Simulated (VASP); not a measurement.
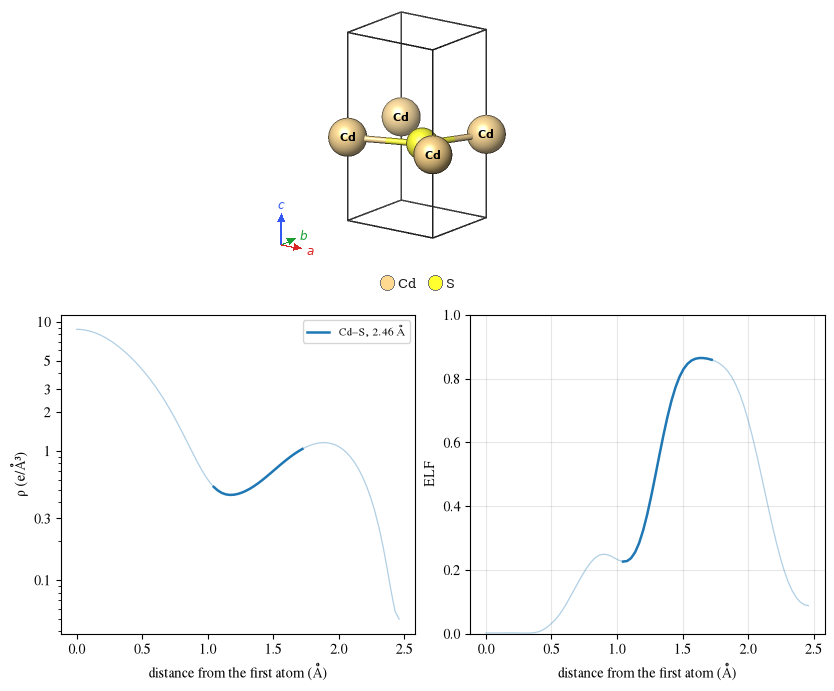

Figure. CdS. Valence pseudo-density and ELF along straight lines between neighbouring atoms. Thin, pale parts lie inside the atomic spheres. The structure is drawn too.

Space group P3m1; a structure from a database of computed crystals, not necessarily the ambient phase.

Theory: VASP Kohn-Sham DFT of a periodic cell, PBE, VASP PAW PBE potentials, gw, light (VASP).

In a PAW calculation such maps are meaningful between the atoms, not at the nuclei.

**What can be read from the curves?**

Cd–S (2.46 Å): ρ at the midpoint is about 0.46 e/Å³; the ELF peaks at about 0.85 in the valence shell of S, 0.8 Å from its nucleus, and is about 0.35 at the midpoint.

The PBE single point behind this (2 atoms in its input) took 12 s of wall time on one MPI rank of Intel Xeon Platinum 8375C (Ice Lake). The host was shared with other jobs, which can slow a run.
